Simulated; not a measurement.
# Zr³⁺ in [Kr] 4d1: an all-electron calculation

Aim: the levels, the sizes of the orbitals and the parts of the energy of the zirconium ion Zr3+.

Method: scalar-relativistic Kohn-Sham, BLYP, spin-polarised, spherical densities, finite nucleus; open shells are filled with parallel spins first. Code: a radial shooting solver on a logarithmic mesh, Libxc functionals.

## 1. The atom as given

- element: zirconium (Z = 40)
- charge: +3
- electrons: 37
- configuration: [Kr] 4d1
- nuclear rms radius: 4.2694 fm

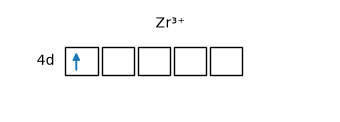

Occupation of the outer shells (arrows by Hund's rule).

## 2. Self-consistent calculation

The run's settings:

```text
Z 40
configuration [Kr] 4d1
relativity scalar-relativistic
functional b88,lyp
spin polarised
nucleus finite rms 4.2694 fm
c 137.035999084
```

The run is started by

```console
python run_ks.py task.json out
```

The same process makes all the runs of this session.

Q: Predict the outcome of this run.

**Answer**, as computed:

| quantity | value |
| --- | --- |
| total energy | -3597.43943 hartree |
| exchange-correlation share of it | 3.16 % |
| −T/E | 1.0283 |
| highest occupied level | 4d up, -28.481 eV |
| most extended occupied level | 4d up, <r> = 1.84 bohr |
| radius at density 0.001 e/bohr³ | 3.25 bohr |
| maxima of the radial density | 3 |
| ionisation energy, NIST | 34.418 (exp.) eV |

4 principal shells are occupied and 3 maxima appear in the radial density; where shells overlap, one shows as a shoulder or not at all. Relativity lifts −T/E to 1.028. Minus the highest eigenvalue, 28.481 eV, is 83 % of the tabulated ionisation energy (34.418 eV); the potential of a semilocal functional falls off too fast, so its top eigenvalue is too shallow. Open shells are spherical and high-spin; term and fine-structure splittings are not resolved.

**Sources of the measured values.**

From NIST: ionisation energy of Zr³⁺ 34.4184 eV.

The run behind this took 0.26 s on one thread (processor not recorded).
